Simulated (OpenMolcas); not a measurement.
## Run report: AlHClF, single-point calculation

AlHClF, SMILES [F][AlH][Cl], computed with B3LYP/STO-3G, UKS (OpenMolcas 26.06).

A bond length was changed on purpose from its optimised value.

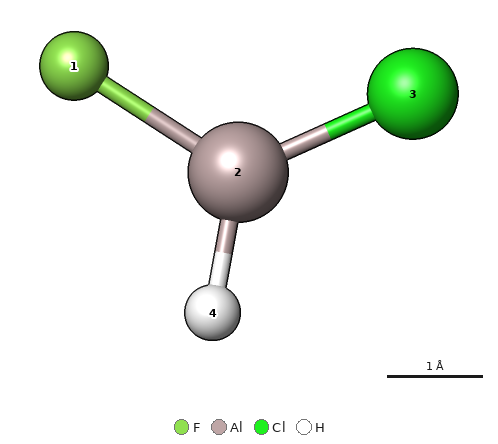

Figure 1. The input geometry (ball-and-stick view, seen on its broad side; atoms are numbered from 1 in the order of the input). Sticks mark near contacts. Bond lengths as drawn: Al–Cl 2.02 Å, Al–F 2.06 Å and Al–H 1.51 Å.

**Key numbers**

- outcome: converged
- total energy: −793.719305 hartree
- basis functions: 24
- HOMO: −3.40 eV
- LUMO: 3.05 eV
- dipole moment: 1.62 debye
- hardware: 1 thread of Arm Neoverse V1, 24 GiB of memory available, shared host
- wall time: 7.8 s
- peak memory: 0.37 GiB

**Input**
```
&GATEWAY
 BasLib
 $CurrDir
 BasisSet
 F.STO-3G....
 F1 0.623784 -1.211934 1.555337 angstrom
 End of Basis
 BasisSet
 Al.STO-3G....
 Al2 0.062570 0.041320 0.018420 angstrom
 End of Basis
 BasisSet
 Cl.STO-3G....
 Cl3 -1.614690 -0.246020 -1.063620 angstrom
 End of Basis
 BasisSet
 H.STO-3G....
 H4 1.040570 1.165980 -0.202740 angstrom
 End of Basis

&SEWARD
 GridInput
 Grid=UltraFine
 End of Grid

&SCF
 UHF
 KSDFT
 B3LYP
 Thresholds
 1e-10 1e-07 1e-07 1e-05
 Scramble
 0.25
 PrOrbitals
 1 1
```

Launched with:
```bash
export MOLCAS_MEM=1860
pymolcas mol.input > mol.log
```

**The program's output**
```
--- Start Module: gateway ---

                                              &GATEWAY

                       available to each process: 1.9 GB of memory, 1 thread

 Basis Set     1 Label: F.STO-3G....
 Basis set is read from library:.
 basistype.tbl is not found

 Basis Set     2 Label: AL.STO-3G....
 Basis set is read from library:.
 basistype.tbl is not found

 Basis Set     3 Label: CL.STO-3G....
 Basis set is read from library:.
 basistype.tbl is not found

 Basis Set     4 Label: H.STO-3G....
 Basis set is read from library:.
 basistype.tbl is not found

++    Symmetry information:
      ---------------------

                    Character Table for C1

                             E
                    a        1  x, y, xy, Rz, z, xz, Ry, yz, Rx, I
--

++    Basis set information:
      ----------------------

      Basis set label: F.STO-3G.........

      Electronic valence basis set:
      ------------------
      Associated Effective Charge   9.000000 au
      Associated Actual Charge      9.000000 au
      Nuclear Model: Point charge

      Shell  nPrim  nBasis  Cartesian Spherical Contaminant
         s       6       2        X
         p       3       1        X

      Basis set label: AL.STO-3G.........

      Electronic valence basis set:
      ------------------
      Associated Effective Charge  13.000000 au
      Associated Actual Charge     13.000000 au
      Nuclear Model: Point charge

      Shell  nPrim  nBasis  Cartesian Spherical Contaminant
         s       9       3        X
         p       6       2        X

      Basis set label: CL.STO-3G.........

      Electronic valence basis set:
      ------------------
      Associated Effective Charge  17.000000 au
      Associated Actual Charge     17.000000 au
      Nuclear Model: Point charge

      Shell  nPrim  nBasis  Cartesian Spherical Contaminant
         s       9       3        X
         p       6       2        X

      Basis set label: H.STO-3G.........

      Electronic valence basis set:
      ------------------
      Associated Effective Charge   1.000000 au
      Associated Actual Charge      1.000000 au
      Nuclear Model: Point charge

      Shell  nPrim  nBasis  Cartesian Spherical Contaminant
         s       3       1        X
--

++    Molecular structure info:
      -------------------------

                    ************************************************
                    **** Cartesian Coordinates / bohr, angstrom ****
                    ************************************************

     Center  Label                x              y              z                     x              y              z
        1      F1               1.178781      -2.290223       2.939161              0.623784      -1.211934       1.555337
        2      AL2              0.118240       0.078083       0.034809              0.062570       0.041320       0.018420
        3      CL3             -3.051322      -0.464910      -2.009951             -1.614690      -0.246020      -1.063620
        4      H4               1.966392       2.203383      -0.383123              1.040570       1.165980      -0.202740

                    ***************************************
                    *    InterNuclear Distances / bohr    *
                    ***************************************

               1 F1            2 AL2           3 CL3           4 H4
    1 F1       0.000000
    2 AL2      3.894725        0.000000
    3 CL3      6.761600        3.810775        0.000000
    4 H4       5.643616        2.847320        5.911329        0.000000

                    *******************************************
                    *    InterNuclear Distances / angstrom    *
                    *******************************************

               1 F1            2 AL2           3 CL3           4 H4
    1 F1       0.000000
    2 AL2      2.061000        0.000000
    3 CL3      3.578085        2.016575        0.000000
    4 H4       2.986473        1.506737        3.128141        0.000000
--

            Nuclear Potential Energy            119.69811313 au

--- Stop Module: gateway /rc=_RC_ALL_IS_WELL_ ---

--- Start Module: seward ---

                                              &SEWARD

                       available to each process: 1.9 GB of memory, 1 thread

               SEWARD will generate:
                  Multipole Moment integrals up to order  2
                  Kinetic Energy integrals
                  Nuclear Attraction integrals (point charge)
                  One-Electron Hamiltonian integrals
                  Velocity integrals
                  Orbital angular momentum around ( -0.9656  -0.6765  -0.1695 )
                  Velocity quadrupole around ( -0.9656  -0.6765  -0.1695 )
                  Two-Electron Repulsion integrals

                   Integrals are discarded if absolute value <: 1.00E-14
                   Integral cutoff threshold is set to       <: 1.00E-16

            Nuclear Potential Energy            119.69811313 au

      Basis set specifications :
      Symmetry species         a
      Basis functions           24

--- Stop Module: seward /rc=_RC_ALL_IS_WELL_ ---

--- Start Module: scf ---

                                                &SCF

                       available to each process: 1.9 GB of memory, 1 thread

++    Input section:
      --------------

      Header of the integral files:

      Cartesian coordinates in angstrom:
      -----------------------------------------------------
      No.  Label        X            Y            Z
      -----------------------------------------------------
       1   F1         0.62378400  -1.21193400   1.55533700
       2   AL2        0.06257000   0.04132000   0.01842000
       3   CL3       -1.61469000  -0.24602000  -1.06362000
       4   H4         1.04057000   1.16598000  -0.20274000
      -----------------------------------------------------
      Nuclear repulsion energy =  119.69811313
--

++    Orbital specifications:
      -----------------------

      Symmetry species               1
                                     a
      Frozen orbitals                0
      Occupied orbitals alpha       20
      Occupied orbitals beta        20
      Secondary orbitals alpha       4
      Secondary orbitals beta        4
      Deleted orbitals               0
      Total number of orbitals      24
      Number of basis functions     24
--

      Molecular charge                           0.000

      Numerical integration parameters
      --------------------------------
      Radial quadrature type:                         MHL
      Size of radial grid:                            99
      Lebedev angular grid:                           41
      Angular grid pruned with the crowding factor:  1.00E+10
                                 and fading factor:  1.00E+01
      Screening threshold for integral computation:   1.00E-11
      Radial quadrature accuracy:                     1.00E-25
      Maximum batch size:                             128
      AO values are stored on disk
      The same grid will be used for all iterations.

      DFT functional specifications
      -----------------------------
      Using Libxc version: 6.2.2
      Please cite the following reference:
      S. Lehtola, C. Steigemann, M. J.T. Oliveira, and M. A.L. Marques.,  SoftwareX 7, 1–5 (2018) doi:10.1016/j.softx.2017.11.002

      * B3LYP

++    Optimization specifications:
      ----------------------------

      SCF Algorithm: Conventional USCF
      D(i)-D(i-1) density differences are used
      Number of density matrices in core                 5
      Maximum number of NDDO SCF iterations            400
      Maximum number of HF SCF iterations              400
      Threshold for SCF energy change             1.00E-10
      Threshold for density matrix                1.00E-07
      Threshold for Fock matrix                   1.00E-07
      Threshold for linear dependence             1.00E-09
      Threshold at which DIIS is turned on        1.50E-01
      Maximum depth in the DIIS procedure                5
      Maximum depth in the BFGS Hessian update          30
      Threshold at which QNR/C2DIIS is turned on  7.50E-02
      Threshold for Norm(delta) (QNR/C2DIIS)      1.00E-05
      All orbitals punched on: UHFORB
--

      Input vectors read from INPORB
      Orbital file label: *Guess orbitals
      Start orbitals are scrambled in order to introduce symmetry breaking

++ Convergence information
                               UHF B3LYP      iterations: Energy and convergence statistics

Iter     Tot. B3LYP      One-elec.       Two-elec.     Energy      Max Dij or  Max Fij      DNorm      TNorm      AccCon     Time
         Energy          Energy          Energy        Change      Delta Norm                                                in Sec.
   1  -793.310406773 -1391.640997260   478.632477353   0.00E+00    7.38E-01*   1.76E-01*    9.81E+00   1.24E+02   None         0.
   2  -787.984342944 -1384.765784394   477.083328316   5.33E+00*   7.33E-01*   4.00E-01*    9.07E+00   1.24E+02   EDIIS        0.
   3  -784.656688434 -1387.817954196   483.463152627   3.33E+00*   7.81E-01*   9.29E-02*    8.53E+00   1.25E+02   EDIIS        0.
   4  -793.086998940 -1389.139801989   476.354689915  -8.43E+00*   1.89E-01*   1.20E-01*    3.98E+00   1.24E+02   EDIIS        0.
   5  -793.699009850 -1390.429293078   477.032170093  -6.12E-01*   4.08E-01*   5.12E-02*    1.26E+00   1.24E+02   EDIIS        0.
   6  -793.638765110 -1389.701920908   476.365042664   6.02E-02*   1.35E-01*   2.86E-02*    1.36E+00   1.24E+02   EDIIS        0.
   7  -793.716252248 -1390.078128971   476.663763589  -7.75E-02*   2.34E-02*   1.04E-02*    3.85E-01   1.24E+02   c2DIIS       0.
   8  -793.719200005 -1390.230657957   476.813344818  -2.95E-03*   5.96E-02*   4.11E-03*    9.81E-02   1.24E+02   QNRc2DIIS    0.
   9  -793.718974784 -1390.156505417   476.739417498   2.25E-04*   3.87E-02*   7.63E-03*    1.04E-01   1.24E+02   QNRc2DIIS    0.
  10  -793.719301133 -1390.190410154   476.772995887  -3.26E-04*   3.92E-03*   7.52E-04*    6.63E-02   1.24E+02   QNRc2DIIS    0.
  11  -793.719304751 -1390.196039625   476.778621740  -3.62E-06*   4.64E-04*   3.21E-05*    6.91E-03   1.24E+02   QNRc2DIIS    0.
  12  -793.719304772 -1390.196379127   476.778961220  -2.16E-08*   2.73E-04*   1.36E-05*    8.26E-04   1.24E+02   QNRc2DIIS    0.
  13  -793.719304777 -1390.196065690   476.778647779  -4.57E-09*   8.42E-05*   1.01E-05*    4.70E-04   1.24E+02   QNRc2DIIS    0.
  14  -793.719304778 -1390.196134787   476.778716875  -8.38E-10*   2.70E-05*   1.80E-06*    1.51E-04   1.24E+02   QNRc2DIIS    0.
  15  -793.719304777 -1390.196092609   476.778674697   1.36E-10*   5.93E-05*   5.53E-06*    4.90E-05   1.24E+02   QNRc2DIIS    0.
  16  -793.719304778 -1390.196133859   476.778715947  -2.57E-10*   7.49E-06    7.34E-07*    1.06E-04   1.24E+02   QNRc2DIIS    0.
  17  -793.719304778 -1390.196137766   476.778719853  -3.64E-12    5.12E-07    3.33E-08     1.35E-05   1.24E+02   QNRc2DIIS    0.

       Convergence after  17 Iterations
--

 *****************************************************************************************************************************
 *                                             SCF/KS-DFT Program, Final results                                             *
 *                                                       Final Results                                                       *
 *****************************************************************************************************************************

::    Total KS-DFT energy                            -793.7193047777
      One-electron energy                           -1390.1961377655
      Two-electron energy                             476.7787198533
      Nuclear repulsion energy                        119.6981131344
      Kinetic energy (interpolated)                   779.6505640343
      Virial theorem                                    1.0180449311
      Total spin, S(S+1)                               -0.0000000000
      Total spin, S                                    -0.0000000000
      Max non-diagonal density matrix element           0.0000002334
      Max non-diagonal Fock matrix element              0.0000000164

      All orbitals with orbital energies smaller than  E(LUMO)+0.5 are printed

++    Molecular orbitals:
      -------------------

      Title: UKS-DFT orbitals (alpha)

      Molecular orbitals for symmetry species 1: a

          Orbital            1         2         3         4         5         6         7         8         9        10
          Energy         -100.3849  -55.4825  -24.2209   -9.1950   -6.9707   -6.9609   -6.9598   -4.0250   -2.5146   -2.5123
          Occ. No.          1.0000    1.0000    1.0000    1.0000    1.0000    1.0000    1.0000    1.0000    1.0000    1.0000

          Orbital           11        12        13        14        15        16        17        18        19        20
          Energy           -2.5080   -0.9428   -0.7401   -0.3712   -0.2904   -0.2553   -0.2533   -0.1903   -0.1298   -0.1250
          Occ. No.          1.0000    1.0000    1.0000    1.0000    1.0000    1.0000    1.0000    1.0000    1.0000    1.0000

          Orbital           21        22        23        24
          Energy            0.1122    0.1141    0.3107    0.4447
          Occ. No.          0.0000    0.0000    0.0000    0.0000

--

      All orbitals with orbital energies smaller than  E(LUMO)+0.5 are printed

++    Molecular orbitals:
      -------------------

      Title: UKS-DFT orbitals (beta)

      Molecular orbitals for symmetry species 1: a

          Orbital            1         2         3         4         5         6         7         8         9        10
          Energy         -100.3849  -55.4825  -24.2209   -9.1950   -6.9707   -6.9609   -6.9598   -4.0250   -2.5146   -2.5123
          Occ. No.          1.0000    1.0000    1.0000    1.0000    1.0000    1.0000    1.0000    1.0000    1.0000    1.0000

          Orbital           11        12        13        14        15        16        17        18        19        20
          Energy           -2.5080   -0.9428   -0.7401   -0.3712   -0.2904   -0.2553   -0.2533   -0.1903   -0.1298   -0.1250
          Occ. No.          1.0000    1.0000    1.0000    1.0000    1.0000    1.0000    1.0000    1.0000    1.0000    1.0000

          Orbital           21        22        23        24
          Energy            0.1122    0.1141    0.3107    0.4447
          Occ. No.          0.0000    0.0000    0.0000    0.0000

--

++    Molecular charges:
      ------------------

      Mulliken charges per centre and basis function type
      ---------------------------------------------------

                            F1                      AL2                     CL3                     H4
                     alpha        beta       alpha        beta       alpha        beta       alpha        beta
      1s           1.9924      1.9924      2.5211      2.5211      2.9973      2.9973      0.6009      0.6009
      2px          0.9492      0.9492      1.1769      1.1769      1.8374      1.8374      0.0000      0.0000
      2pz          0.7977      0.7977      1.1617      1.1617      1.9079      1.9079      0.0000      0.0000
      2py          0.8744      0.8744      1.2153      1.2153      1.9678      1.9678      0.0000      0.0000
      Total        4.6137      4.6137      6.0751      6.0751      8.7104      8.7104      0.6009      0.6009
      Total              9.2274                 12.1501                 17.4207                  1.2018

      Charge           -0.2274                  0.8499                 -0.4207                 -0.2018

      Total electronic charge=   40.000000

      Total            charge=   -0.000000
--

++    Molecular orbitals:
      -------------------

      Title: Natural orbitals

      Molecular orbitals for symmetry species 1: a

          Orbital            1         2         3         4         5         6         7         8         9        10
          Energy         -100.3849  -55.4825  -24.2209   -9.1950   -6.9707   -6.9609   -6.9598   -4.0250   -2.5146   -2.5123
          Occ. No.          2.0000    2.0000    2.0000    2.0000    2.0000    2.0000    2.0000    2.0000    2.0000    2.0000

          Orbital           11        12        13        14        15        16        17        18        19        20
          Energy           -2.5080   -0.9428   -0.7401   -0.3712   -0.2904   -0.2553   -0.2524   -0.1298   -0.1269   -0.1892
          Occ. No.          2.0000    2.0000    2.0000    2.0000    2.0000    2.0000    2.0000    2.0000    2.0000    2.0000

          Orbital           21        22        23        24
          Energy            0.1241    0.1223    0.3351    0.4002
          Occ. No.          0.0000    0.0000    0.0000    0.0000

--

++    Molecular properties:
      ---------------------

      Charge (e):
                      =   -0.0000
      Dipole Moment (debye):
      Origin of the operator (angstrom)=   -0.5110   -0.3580   -0.0897
                   X=  1.3222E+00               Y=  8.8906E-01               Z=  3.0249E-01           Total=  1.6218E+00
      Quadrupole Moment (debye*angstrom):
      Origin of the operator (angstrom)=   -0.5110   -0.3580   -0.0897
                  XX= -2.9289E+01              XY= -5.1447E-01              XZ= -4.5062E+00              YY= -2.6443E+01
                  YZ=  2.6249E+00              ZZ= -2.8873E+01
      In traceless form (debye*angstrom)
                  XX= -1.6314E+00              XY= -7.7171E-01              XZ= -6.7594E+00              YY=  2.6387E+00
                  YZ=  3.9374E+00              ZZ= -1.0074E+00
--

--- Stop Module: scf /rc=_RC_ALL_IS_WELL_ ---
--- Module scf spent 6 seconds ---

.##################.
.# Happy landing! #.
.##################.

    Timing: Wall=7.38 User=5.81 System=1.56
```

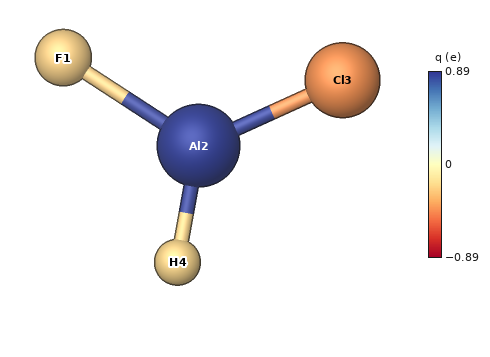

Figure 2. Mulliken charges, as the colour of each atom (ball-and-stick view, seen on its broad side; atoms are numbered from 1 in the order of the input). By element: F −0.23, Al +0.85, Cl −0.42 and H −0.20 e.
